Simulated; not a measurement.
# C₂F₂N₂Si: inputs that go wrong

Aim: try 3 inputs for C₂F₂N₂Si as typed, read how each ends, and find what has to change.

Method: the settings change from run to run; program: unnamed code, Gaussian basis.

## 1. The geometry

The geometry comes from an earlier relaxation with PBE0-D4 in a triple-zeta def2 set; it is a stationary point, not always the lowest conformer.

7 atoms, charge 0, spin multiplicity 1.

Atoms are counted from 1 here; the program's logs count them from 0.

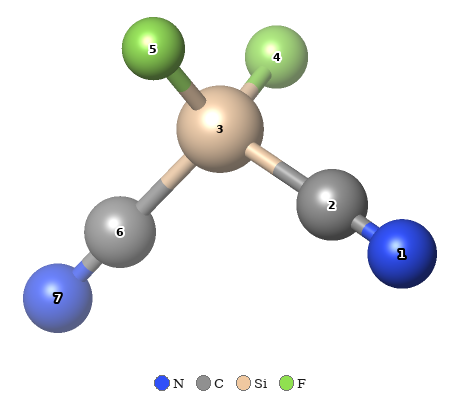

The geometry (nitrogen blue, carbon grey, silicon light orange, fluorine green); atoms are numbered from 1 in the order of the file.

## 2. Input 1

Input file in.yaml:

```yaml
crystal:
  periodic: [false, false, false]
  atoms:
    - {symbol: N, position_ang: [0.558654, -2.117235, 1.587150]}
    - {symbol: C, position_ang: [0.274355, -1.354832, 0.773711]}
    - {symbol: Si, position_ang: [-0.169606, -0.126239, -0.497089]}
    - {symbol: F, position_ang: [-1.674153, -0.307453, -0.883098]}
    - {symbol: F, position_ang: [0.739337, -0.335218, -1.752339]}
    - {symbol: C, position_ang: [0.083633, 1.558277, 0.150809]}
    - {symbol: N, position_ang: [0.249081, 2.614800, 0.575256]}
basis:
  gaussian: {orbitals: cc-pVDZ}
total_charge: -1
magnetization: {spin_polarized: true, initial_magnetization: 1}
hamiltonian: {xc: {name: wB97M-V}, dispersion: rvv10}
output: {forces: true}
```

Started as:

```sh
dft run in.yaml --threads 4 --pin off --events-out ev --progress --plain --max-ram 10444MiB
```

Log:

```text
Error: invalid value for `hamiltonian.dispersion`: this functional's text states its nonlocal part
```

It took 0.05 s on 4 threads of Intel Xeon at 2.50GHz, shared host.

**Diagnosis.** Refused before any calculation. The dispersion term doesn't go with the functional. It also asks for charge -1 and multiplicity 2, another species or state than the molecule above. Cure: leave the dispersion key out, since this functional holds its own nonlocal correlation, and set charge and spin to those of the species named.

## 3. Input 2

Input file in.yaml:

```yaml
crystal:
  periodic: [false, false, false]
  atoms:
    - {symbol: N, position_ang: [0.548635, -2.142843, 1.579643]}
    - {symbol: C, position_ang: [0.257466, -1.359272, 0.838107]}
    - {symbol: Si, position_ang: [-0.198941, -0.081369, -0.444426]}
    - {symbol: F, position_ang: [-1.673976, -0.292702, -0.845022]}
    - {symbol: F, position_ang: [0.724145, -0.399015, -1.755673]}
    - {symbol: C, position_ang: [0.100945, 1.498375, 0.111400]}
    - {symbol: N, position_ang: [0.244087, 2.590714, 0.587795]}
basis:
  gaussian: {orbitals: 6-31G}
total_charge: -2
hamiltonian: {xc: {name: SPW92}}
```

Same command.

Log:

```text
Functional definition: SPW92
  name "SPW92"
  cite "Dirac, Proc. Camb. Phil. Soc. 26, 376 (1930) doi:10.1017/S0305004100016108"
  cite "Slater, Phys. Rev. 81, 385 (1951) doi:10.1103/PhysRev.81.385"
  cite "Perdew & Wang, Phys. Rev. B 45, 13244 (1992) doi:10.1103/PhysRevB.45.13244"
  exchange = slater_x
  correlation = pw_c
808 factors; integrals over basis functions are off by at most 1.9e-4 eV
mean field evaluation 1: about -18231.4595 eV, gradient 7.9e1 eV
mean field evaluation 2: about -17955.3734 eV, gradient 2.6e2 eV
mean field evaluation 4: about -18218.4332 eV, gradient 9.3e1 eV
mean field evaluation 8: about -18247.2092 eV, gradient 5.0e0 eV
mean field evaluation 16: about -18247.2864 eV, gradient 2.9e0 eV
mean field evaluation 32: about -18247.6701 eV, gradient 3.9e-6 eV
mean field -18247.67014579 eV, -670.5895091429 hartree, gradient 3.9e-6 eV, S^2 0.000000; 3 other end points of the search recorded, 0 dependent functions left out
reference -18247.67017784 eV, -670.5895103207 hartree; 30, 30 occupied and 37, 37 virtual orbitals, 808 factors
Total energy: -18247.67017784 eV, -670.5895103207 hartree
```

It took 3.4 s on 4 threads of Intel Xeon at 2.50GHz, shared host.

**Diagnosis.** The run converged, but a converged run isn't a right one. The charge is far from anything that the molecule holds. Its coordinates are also moved off the relaxed structure. It asks for charge -2; the species has 0. Its energy belongs to another ion. Fix: type the charge that the molecule really has.

## 4. Input 3

Input file in.yaml:

```yaml
crystal:
  periodic: [false, false, false]
  atoms:
    - {symbol: N, position_ang: [0.412788, -1.160073, 1.053286]}
    - {symbol: C, position_ang: [0.024131, -0.883058, 0.528839]}
    - {symbol: Si, position_ang: [-0.118338, -0.040106, -0.263179]}
    - {symbol: F, position_ang: [-1.003570, -0.485763, -0.597897]}
    - {symbol: F, position_ang: [0.394481, -0.157943, -1.263235]}
    - {symbol: C, position_ang: [-0.085609, 0.847168, 0.107107]}
    - {symbol: N, position_ang: [0.197485, 1.603242, 0.326641]}
basis:
  gaussian: {orbitals: def2-TZVPP, final_grid: {core_spheres: 8, valence_spheres: 7, degree: 23}}
total_charge: -1
magnetization: {spin_polarized: true, initial_magnetization: 1}
hamiltonian: {xc: {name: revPBE}}
output: {forces: true}
```

Same command.

Log:

```text
Functional definition: revPBE
  name "revPBE"
  cite "Zhang & Yang, Phys. Rev. Lett. 80, 890 (1998) doi:10.1103/PhysRevLett.80.890"
  cite "Perdew, Burke & Ernzerhof, Phys. Rev. Lett. 77, 3865 (1996) doi:10.1103/PhysRevLett.77.3865"
  parameter kappa = 1.245
  parameter beta = 0.06672455060314922
  exchange = pbe_x(kappa = kappa, mu = beta*pi^2/3)
  correlation = pbe_c(beta = beta)
1270 factors; their error is unknown
mean field evaluation 1: about -18176.6644 eV, gradient 1.2e2 eV
mean field evaluation 2: about -17849.5326 eV, gradient 2.7e2 eV
mean field evaluation 4: about -18222.1985 eV, gradient 2.1e1 eV
mean field evaluation 8: about -18223.4741 eV, gradient 9.5e-1 eV
mean field evaluation 16: about -18223.4557 eV, gradient 4.2e-2 eV
mean field evaluation 32: about -18223.4560 eV, gradient 1.3e-4 eV
mean field evaluation 64: about -18223.3449 eV, gradient 7.5e-1 eV
mean field -18223.45604108 eV, -669.6996572076 hartree, gradient 7.8e-7 eV, S^2 0.750807; 8 other end points of the search recorded, 0 dependent functions left out
the calculation of the forces begins
reference -18223.45608285 eV, -669.6996587426 hartree; 30, 29 occupied and 198, 199 virtual orbitals, 1270 factors
Total energy: -18223.45608285 eV, -669.6996587426 hartree
Atom 0 at     0.412788    -1.160073     1.053286 Å, force   143.774015  -107.318683   198.532219 eV/Å
Atom 1 at     0.024131    -0.883058     0.528839 Å, force  -121.948759    50.020684  -137.218314 eV/Å
Atom 2 at    -0.118338    -0.040106    -0.263179 Å, force    40.871579   -53.149736   -22.912321 eV/Å
Atom 3 at    -1.003570    -0.485763    -0.597897 Å, force  -112.845267   -47.315640   -40.414115 eV/Å
Atom 4 at     0.394481    -0.157943    -1.263235 Å, force    43.571813    -5.832674   -66.803458 eV/Å
Atom 5 at    -0.085609     0.847168     0.107107 Å, force   -36.040887    55.459669    36.989715 eV/Å
Atom 6 at     0.197485     1.603242     0.326641 Å, force    42.617507   108.136379    31.826274 eV/Å
Dipole moment:    -0.053027     0.205059    -0.012483 e Å
```

Run time: 34 s. Hardware: 4 threads of Intel Xeon at 2.50GHz, shared host; peak memory 0.82 GiB.

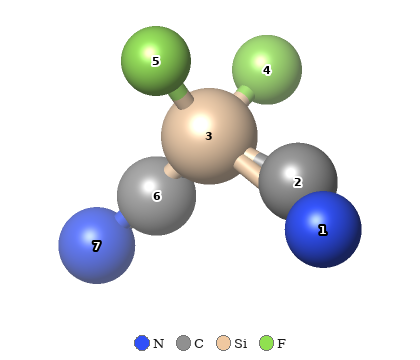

The geometry of this input.

Diagnosis: It ended without an error, which proves nothing about the input. The geometry is squeezed well below its size. The shortest distance is 0.71 Å (N1–C2), against 1.15 Å in the relaxed molecule. It also asks for charge -1 and multiplicity 2, another species or state than the molecule above. Its coordinates are also moved off the relaxed structure. Its energy is no property of the relaxed molecule. Fix: use the relaxed coordinates, and set charge and spin to those of the species named.

## 5. Summary

| input | level | ended | cause | time |
| --- | --- | --- | --- | --- |
| 1 | wB97M-V/cc-pVDZ | refused | the dispersion term doesn't go with the functional | 0.05 s |
| 2 | SPW92/6-31G | converged | the charge is far from anything that the molecule holds | 3.4 s |
| 3 | revPBE/def2-TZVPP | converged | the geometry is squeezed well below its size | 34 s |

**Reading.** 1 refused, 2 converged. A refusal costs next to no computing time. The dangerous case is the input that converges on a wrong geometry, charge, spin, basis or grid: often only a look at the input shows it.
